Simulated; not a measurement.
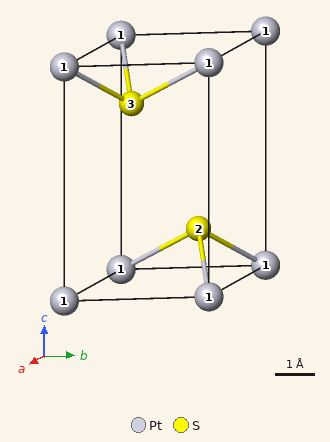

**Figure 1.** The structure as given in the input (ball-and-stick view of the cell of the calculation, seen slightly off an axis; atoms are numbered from 1 in the order of the input). An atom can appear more than once, as a periodic image. Near neighbours in the periodic cell (some may lie outside the picture): Pt has 6 S at 2.54 Å; S has 3 Pt at 2.54 Å.

## Geometry relaxation of PtS$_{2}$ (part 1 of 2)

- system: PtS$_{2}$ (P-3m1, 3 atoms in the cell)
- method: DFT BLYP, scalar-relativistic, plane waves, PAW, no spin polarisation

The structure derives from an entry of the Crystallography Open Database. It belongs to a series of runs on one base structure; here: volume 25.670 Å³/atom. Figures and captions count atoms from 1; the log counts them from 0 in places.

## Log
```
Engine: dft, aarch64-unknown-linux-gnu
Pseudopotentials: kind: paw
Pseudopotential: Pt, paw, valence charge 18, recommended cutoff 420 eV (normal), Pt.paw
Pseudopotential: S, paw, valence charge 6, recommended cutoff 420 eV (normal), S.paw
Functional definition: BLYP
  parameter beta = 0.0042
  parameter a = 0.04918
  parameter b = 0.132
  parameter c = 0.2533
  parameter d = 0.349
  exchange = b88_x(beta = beta)
  correlation = lyp_c(a = a, b = b, c = c, d = d)
Crystal: 3 atoms, lattice volume = 77.011 Å³
Basis set: ecut = 420 eV, 1521 PW (Γ), exchange–correlation on 54×54×90 points (8 copies of the dense FFT grid, shifted against one another)
Bands: 19, of which v1, the nominal top of the filled ones, is band 15 counted from 1 (14 counted from 0)
Symmetry: 12 space group operations
Space group: P-3m1 (ITA 164), of the structure as read, at distance tolerance 4.3e-5 Å
k-points: 50 of 384
Non-local potential: Pt, projectors of the file, l = 0: 3, l = 1: 2, l = 2: 2, l = 3: 1
Non-local potential: S, projectors of the file, l = 0: 2, l = 1: 2, l = 2: 2
PAW form: soft (Blöchl's): semilocal exchange-correlation on the pseudo side does not see the compensation charge
PAW frozen core: Pt, regenerated for the run's functional, and the local potential with it (the file was generated under x = pbe(κ = 0.804, μ = 0.2195149727645171), c = pbe(β = 0.06672455060314922))
PAW frozen core: S, regenerated for the run's functional, and the local potential with it (the file was generated under x = pbe(κ = 0.804, μ = 0.2195149727645171), c = pbe(β = 0.06672455060314922))
PAW one-centre angular grid: Pt, 590 points (default); XC on 64 Gauss nodes
PAW one-centre angular grid: S, 110 points (default); XC on 64 Gauss nodes
Initial density: superposition of atomic densities (neutral atoms: chi_scale 0, normalization atom), corrected by the library's trained network
Initial wavefunctions: pseudopotential atomic-orbital guess
Functional: x = b88, c = lyp
SCF iter   1: F=—  HF=-14363.189662 eV  |F-HF|=—  |Δ(HF+E_count)|=         —  Δρ=6.88e-3  dr2=4.41e-2  ethr=1.77e-3  ⟨swp⟩=5.7  Hψ=4681  notcnv=0
preconditioner: auto → Resta (q_TF=auto, 2.332 Å⁻¹)  ε∞=6.7  [insulator: Δε(μ)=1.103 eV  Ē_g=8.345 eV  σ=0.050 eV  W_gap=1.00  n_scr=22 (ndim 8)  ℏωp=19.8 eV  f_vac=0.180  D(μ)=0.00/eV (n_scr^D=0)  ε∞_Penn≈6.7]
SCF iter   2: F=—  HF=-14363.179317 eV  |F-HF|=—  |Δ(HF+E_count)|=   1.03e-2  Δρ=3.23e-3  dr2=9.19e-3  ethr=1.47e-4  ⟨swp⟩=2.8  Hψ=1969  notcnv=0
SCF iter   3: F=—  HF=-14363.177328 eV  |F-HF|=—  |Δ(HF+E_count)|=   1.99e-3  Δρ=1.74e-3  dr2=3.57e-3  ethr=3.06e-5  ⟨swp⟩=2.0  Hψ=1493  notcnv=0
SCF iter   4: F=—  HF=-14363.176748 eV  |F-HF|=—  |Δ(HF+E_count)|=   5.80e-4  Δρ=4.04e-4  dr2=1.88e-4  ethr=1.19e-5  ⟨swp⟩=2.4  Hψ=1447  notcnv=0
SCF iter   5: F=—  HF=-14363.176732 eV  |F-HF|=—  |Δ(HF+E_count)|=   1.63e-5  Δρ=8.97e-5  dr2=1.39e-5  ethr=6.28e-7  ⟨swp⟩=2.7  Hψ=1450  notcnv=0
SCF iter   6: F=—  HF=-14363.176687 eV  |F-HF|=—  |Δ(HF+E_count)|=   4.51e-5  Δρ=2.71e-5  dr2=1.10e-6  ethr=4.63e-8  ⟨swp⟩=2.5  Hψ=1455  notcnv=0
SCF iter   7: F=-14363.176687 eV  HF=-14363.176687 eV  |F-HF|=1.66e-8  |Δ(HF+E_count)|=   3.25e-7  Δρ=7.30e-6  dr2=6.27e-8  ethr=3.33e-10  ⟨swp⟩=3.2  Hψ=3919  notcnv=0
SCF 1 converged in 7 iterations: F = -14363.176687 eV  dr2 = 6.27e-8
  greatest PAW one-centre occupation: 1.000 electrons in one spin orbital (limit 2), on the Pt atom at site 0 (counted from 0), in its partial waves of l = 0
relax step   1: F+E_penalty+E_count = -14363.17668719 eV  Δ(F+E_penalty+E_count) = +0.000e0 eV  max|allowed force component| = 1.074e0 eV/Å  Δτ_max = 0.0000 Å  P = -7.652 GPa  Ω = 77.011 Å³  fix = [volume]  reactions: volume -7.652 GPa  (7 SCF iters, dr2 threshold 1.00e-7 eV, accepted)
Basis set: ecut = 420 eV, 1485 PW (Γ), exchange–correlation on 54×54×90 points (8 copies of the dense FFT grid, shifted against one another)
Initial density: handed on by an earlier stage of this run
Initial wavefunctions: those handed on with the density
iter 1 solved again at ethr=3.34e-4 eV; its pass at ethr=3.10e-3 eV (dr2=1.00e-1 eV) is discarded
SCF iter   1: F=—  HF=-14363.333000 eV  |F-HF|=—  |Δ(HF+E_count)|=         —  Δρ=1.29e-2  dr2=9.85e-2  ethr=3.34e-4  ⟨swp⟩=1.0  Hψ=5984  notcnv=0
preconditioner: auto → Resta (q_TF=auto, 2.332 Å⁻¹)  ε∞=5.8  [insulator: Δε(μ)=1.315 eV  Ē_g=9.052 eV  σ=0.050 eV  W_gap=1.00  n_scr=22 (ndim 8)  ℏωp=19.8 eV  f_vac=0.246  D(μ)=0.00/eV (n_scr^D=0)  ε∞_Penn≈5.8]
SCF iter   2: F=—  HF=-14363.319713 eV  |F-HF|=—  |Δ(HF+E_count)|=   1.33e-2  Δρ=6.85e-3  dr2=2.14e-2  ethr=3.28e-4  ⟨swp⟩=2.5  Hψ=1531  notcnv=0
SCF iter   3: F=—  HF=-14363.318431 eV  |F-HF|=—  |Δ(HF+E_count)|=   1.28e-3  Δρ=3.21e-3  dr2=5.27e-3  ethr=7.13e-5  ⟨swp⟩=2.6  Hψ=1401  notcnv=0
SCF iter   4: F=—  HF=-14363.318614 eV  |F-HF|=—  |Δ(HF+E_count)|=   1.84e-4  Δρ=5.20e-4  dr2=3.04e-4  ethr=1.76e-5  ⟨swp⟩=2.7  Hψ=1449  notcnv=0
SCF iter   5: F=—  HF=-14363.318652 eV  |F-HF|=—  |Δ(HF+E_count)|=   3.80e-5  Δρ=1.35e-4  dr2=3.79e-5  ethr=1.01e-6  ⟨swp⟩=2.5  Hψ=1357  notcnv=0
SCF iter   6: F=—  HF=-14363.318726 eV  |F-HF|=—  |Δ(HF+E_count)|=   7.38e-5  Δρ=3.31e-5  dr2=1.30e-6  ethr=1.26e-7  ⟨swp⟩=2.3  Hψ=1265  notcnv=0
SCF iter   7: F=-14363.318727 eV  HF=-14363.318727 eV  |F-HF|=3.35e-8  |Δ(HF+E_count)|=   3.50e-7  Δρ=7.74e-6  dr2=5.30e-8  ethr=1.00e-9  ⟨swp⟩=6.9  Hψ=4573  notcnv=0
SCF 2 converged in 7 iterations: F = -14363.318727 eV  dr2 = 5.30e-8
relax step   2: F+E_penalty+E_count = -14363.31872654 eV  Δ(F+E_penalty+E_count) = -1.420e-1 eV  max|allowed force component| = 7.614e-1 eV/Å  Δτ_max = 0.1913 Å  P = +1.360 GPa  Ω = 77.011 Å³  energy of the carried Pulay correction = +1.431e-17 eV  fix = [volume]  reactions: volume +1.360 GPa  (7 SCF iters, dr2 threshold 3.00e-7 eV, accepted)
Basis set: ecut = 420 eV, 1533 PW (Γ), exchange–correlation on 54×54×90 points (8 copies of the dense FFT grid, shifted against one another)
iter 1 solved again at ethr=5.04e-5 eV; its pass at ethr=3.10e-3 eV (dr2=1.51e-2 eV) is discarded
SCF iter   1: F=—  HF=-14363.396392 eV  |F-HF|=—  |Δ(HF+E_count)|=         —  Δρ=5.62e-3  dr2=1.57e-2  ethr=5.04e-5  ⟨swp⟩=2.0  Hψ=5849  notcnv=0
preconditioner: auto → Resta (q_TF=auto, 2.332 Å⁻¹)  ε∞=6.0  [insulator: Δε(μ)=1.300 eV  Ē_g=8.907 eV  σ=0.050 eV  W_gap=1.00  n_scr=22 (ndim 8)  ℏωp=19.8 eV  f_vac=0.226  D(μ)=0.00/eV (n_scr^D=0)  ε∞_Penn≈6.0]
SCF iter   2: F=—  HF=-14363.394590 eV  |F-HF|=—  |Δ(HF+E_count)|=   1.80e-3  Δρ=3.09e-3  dr2=3.60e-3  ethr=5.04e-5  ⟨swp⟩=2.4  Hψ=1317  notcnv=0
SCF iter   3: F=—  HF=-14363.394356 eV  |F-HF|=—  |Δ(HF+E_count)|=   2.34e-4  Δρ=1.21e-3  dr2=1.06e-3  ethr=1.20e-5  ⟨swp⟩=2.4  Hψ=1423  notcnv=0
SCF iter   4: F=—  HF=-14363.394273 eV  |F-HF|=—  |Δ(HF+E_count)|=   8.24e-5  Δρ=2.35e-4  dr2=6.88e-5  ethr=3.53e-6  ⟨swp⟩=2.7  Hψ=1392  notcnv=0
SCF iter   5: F=—  HF=-14363.394258 eV  |F-HF|=—  |Δ(HF+E_count)|=   1.54e-5  Δρ=6.05e-5  dr2=7.18e-6  ethr=2.29e-7  ⟨swp⟩=2.7  Hψ=1439  notcnv=0
SCF iter   6: F=—  HF=-14363.394258 eV  |F-HF|=—  |Δ(HF+E_count)|=   2.60e-7  Δρ=1.70e-5  dr2=3.24e-7  ethr=2.39e-8  ⟨swp⟩=2.3  Hψ=1216  notcnv=0
SCF iter   7: F=-14363.394258 eV  HF=-14363.394258 eV  |F-HF|=1.41e-8  |Δ(HF+E_count)|=   1.07e-7  Δρ=3.78e-6  dr2=1.53e-8  ethr=1.00e-9  ⟨swp⟩=5.3  Hψ=3885  notcnv=0
SCF 3 converged in 7 iterations: F = -14363.394258 eV  dr2 = 1.53e-8
relax step   3: F+E_penalty+E_count = -14363.39425770 eV  Δ(F+E_penalty+E_count) = -7.553e-2 eV  max|allowed force component| = 4.073e-2 eV/Å  Δτ_max = 0.0649 Å  P = -1.090 GPa  Ω = 77.011 Å³  energy of the carried Pulay correction = +5.103e-16 eV  fix = [volume]  reactions: volume -1.090 GPa  (7 SCF iters, dr2 threshold 3.00e-7 eV, accepted)
Basis set: ecut = 420 eV, 1499 PW (Γ), exchange–correlation on 54×54×90 points (8 copies of the dense FFT grid, shifted against one another)
iter 1 solved again at ethr=3.72e-6 eV; its pass at ethr=3.10e-3 eV (dr2=1.12e-3 eV) is discarded
SCF iter   1: F=—  HF=-14363.403597 eV  |F-HF|=—  |Δ(HF+E_count)|=         —  Δρ=1.98e-3  dr2=1.20e-3  ethr=3.72e-6  ⟨swp⟩=3.6  Hψ=6952  notcnv=0
preconditioner: auto → Resta (q_TF=auto, 2.332 Å⁻¹)  ε∞=5.9  [insulator: Δε(μ)=1.439 eV  Ē_g=8.969 eV  σ=0.050 eV  W_gap=1.00  n_scr=22 (ndim 8)  ℏωp=19.8 eV  f_vac=0.235  D(μ)=0.00/eV (n_scr^D=0)  ε∞_Penn≈5.9]
SCF iter   2: F=—  HF=-14363.403715 eV  |F-HF|=—  |Δ(HF+E_count)|=   1.18e-4  Δρ=1.04e-3  dr2=3.59e-4  ethr=3.72e-6  ⟨swp⟩=2.2  Hψ=1476  notcnv=0
SCF iter   3: F=—  HF=-14363.403824 eV  |F-HF|=—  |Δ(HF+E_count)|=   1.09e-4  Δρ=3.88e-4  dr2=1.42e-4  ethr=1.20e-6  ⟨swp⟩=2.6  Hψ=1506  notcnv=0
SCF iter   4: F=—  HF=-14363.403828 eV  |F-HF|=—  |Δ(HF+E_count)|=   3.34e-6  Δρ=7.18e-5  dr2=3.07e-6  ethr=4.73e-7  ⟨swp⟩=2.6  Hψ=1425  notcnv=0
SCF iter   5: F=-14363.403830 eV  HF=-14363.403830 eV  |F-HF|=6.90e-8  |Δ(HF+E_count)|=   1.97e-6  Δρ=1.18e-5  dr2=1.14e-7  ethr=1.00e-9  ⟨swp⟩=4.6  Hψ=4636  notcnv=0
SCF 4 converged in 5 iterations: F = -14363.403830 eV  dr2 = 1.14e-7
relax step   4: F+E_penalty+E_count = -14363.40382974 eV  Δ(F+E_penalty+E_count) = -9.572e-3 eV  max|allowed force component| = 4.028e-2 eV/Å  Δτ_max = 0.0063 Å  P = -0.049 GPa  Ω = 77.011 Å³  energy of the carried Pulay correction = +2.385e-18 eV  fix = [volume]  reactions: volume -0.049 GPa  (5 SCF iters, dr2 threshold 3.00e-7 eV, accepted)
iter 1 solved again at ethr=2.55e-7 eV; its pass at ethr=3.10e-3 eV (dr2=7.66e-5 eV) is discarded
SCF iter   1: F=—  HF=-14363.404008 eV  |F-HF|=—  |Δ(HF+E_count)|=         —  Δρ=3.05e-4  dr2=5.77e-5  ethr=2.55e-7  ⟨swp⟩=3.1  Hψ=5691  notcnv=0
preconditioner: auto → Resta (q_TF=auto, 2.332 Å⁻¹)  ε∞=5.9  [insulator: Δε(μ)=1.446 eV  Ē_g=8.984 eV  σ=0.050 eV  W_gap=1.00  n_scr=22 (ndim 8)  ℏωp=19.8 eV  f_vac=0.236  D(μ)=0.00/eV (n_scr^D=0)  ε∞_Penn≈5.9]
SCF iter   2: F=—  HF=-14363.404025 eV  |F-HF|=—  |Δ(HF+E_count)|=   1.66e-5  Δρ=1.67e-4  dr2=1.32e-5  ethr=1.92e-7  ⟨swp⟩=2.5  Hψ=1367  notcnv=0
SCF iter   3: F=—  HF=-14363.404025 eV  |F-HF|=—  |Δ(HF+E_count)|=   2.62e-7  Δρ=8.18e-5  dr2=3.10e-6  ethr=4.39e-8  ⟨swp⟩=2.2  Hψ=1372  notcnv=0
SCF iter   4: F=—  HF=-14363.404025 eV  |F-HF|=—  |Δ(HF+E_count)|=   4.50e-7  Δρ=1.24e-5  dr2=1.37e-7  ethr=1.03e-8  ⟨swp⟩=2.3  Hψ=1396  notcnv=0
SCF iter   5: F=-14363.404025 eV  HF=-14363.404025 eV  |F-HF|=3.36e-9  |Δ(HF+E_count)|=   5.26e-8  Δρ=2.93e-6  dr2=1.61e-8  ethr=3.38e-10  ⟨swp⟩=5.1  Hψ=3802  notcnv=0
SCF 5 converged in 5 iterations: F = -14363.404025 eV  dr2 = 1.61e-8
relax step   5: F+E_penalty+E_count = -14363.40402522 eV  Δ(F+E_penalty+E_count) = -1.955e-4 eV  max|allowed force component| = 4.403e-3 eV/Å  Δτ_max = 0.0042 Å  P = +0.218 GPa  Ω = 77.011 Å³  energy of the carried Pulay correction = +4.769e-18 eV  fix = [volume]  reactions: volume +0.218 GPa  (5 SCF iters, dr2 threshold 1.01e-7 eV, accepted)
Basis set: ecut = 420 eV, 1499 PW (Γ), exchange–correlation on 50×50×90 points (8 copies of the dense FFT grid, shifted against one another)
Initial wavefunctions: pseudopotential atomic-orbital guess (no wavefunctions were taken with the density)
iter 1 solved again at ethr=2.15e-7 eV; its pass at ethr=3.10e-3 eV (dr2=6.46e-5 eV) is discarded
SCF iter   1: F=—  HF=-14363.403109 eV  |F-HF|=—  |Δ(HF+E_count)|=         —  Δρ=1.55e-4  dr2=1.35e-6  ethr=2.15e-7  ⟨swp⟩=3.3  Hψ=7643  notcnv=0
preconditioner: auto → Resta (q_TF=auto, 2.332 Å⁻¹)  ε∞=5.9  [insulator: Δε(μ)=1.443 eV  Ē_g=8.983 eV  σ=0.050 eV  W_gap=1.00  n_scr=22 (ndim 8)  ℏωp=19.8 eV  f_vac=0.238  D(μ)=0.00/eV (n_scr^D=0)  ε∞_Penn≈5.9]
SCF iter   2: F=—  HF=-14363.404060 eV  |F-HF|=—  |Δ(HF+E_count)|=   9.50e-4  Δρ=7.83e-5  dr2=3.55e-7  ethr=4.49e-9  ⟨swp⟩=3.2  Hψ=2165  notcnv=0
SCF iter   3: F=—  HF=-14363.404349 eV  |F-HF|=—  |Δ(HF+E_count)|=   2.90e-4  Δρ=1.59e-5  dr2=1.05e-7  ethr=1.18e-9  ⟨swp⟩=3.0  Hψ=1942  notcnv=0
SCF iter   4: F=—  HF=-14363.404358 eV  |F-HF|=—  |Δ(HF+E_count)|=   8.50e-6  Δρ=3.21e-6  dr2=6.28e-9  ethr=3.51e-10  ⟨swp⟩=2.0  Hψ=1480  notcnv=0
SCF iter   5: F=-14363.404358 eV  HF=-14363.404358 eV  |F-HF|=7.24e-9  |Δ(HF+E_count)|=   2.68e-7  Δρ=8.30e-7  dr2=1.11e-9  ethr=6.40e-12  ⟨swp⟩=6.4  Hψ=4364  notcnv=0
SCF 6 converged in 5 iterations: F = -14363.404358 eV  dr2 = 1.11e-9
relax step   6: F+E_penalty+E_count = -14363.40435813 eV  Δ(F+E_penalty+E_count) = -3.329e-4 eV  max|allowed force component| = 4.278e-3 eV/Å  Δτ_max = 0.0000 Å  P = +0.234 GPa  Ω = 77.011 Å³  fix = [volume]  reactions: volume +0.234 GPa  stress off target by 3.96e-2 GPa on what of the cell is left free  SCF on the basis re-selected at this cell (its energy is not comparable with the rows above)  (5 SCF iters)
```

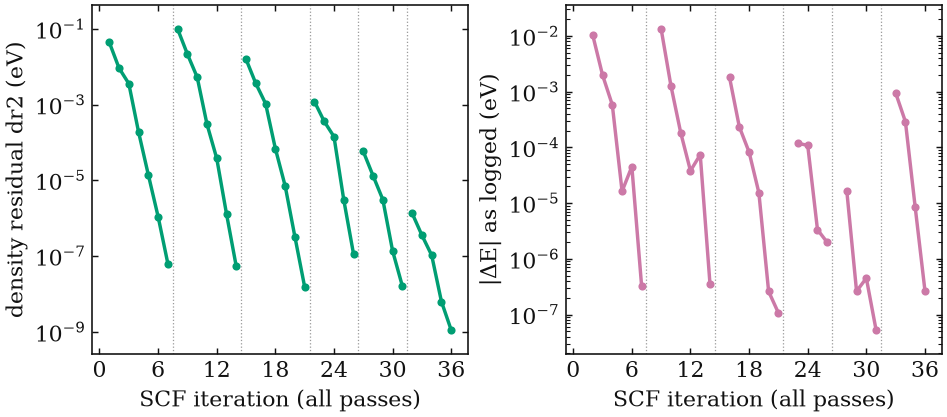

**Figure 2.** Convergence of the self-consistent field: density residual dr2 and size of the energy change against the SCF iteration. The dotted lines part the SCF passes of the relaxation: geometry steps, rejected trials and re-solves on a re-selected basis. The 6 passes take 5 to 7 iterations each, 36 in all.

The BLYP fixed-volume relaxation behind this (3 atoms in its input) took 12 s of wall time on 4 threads of Arm Neoverse N1, with a peak memory of 0.41 GiB. Launch command: `dft run input.yaml --threads 4 --pin off --max-ram 8192MiB --backend cpu --events-out ev --progress --plain --runs-dir out`. The host was shared, so the time is rough. The program was a development build.
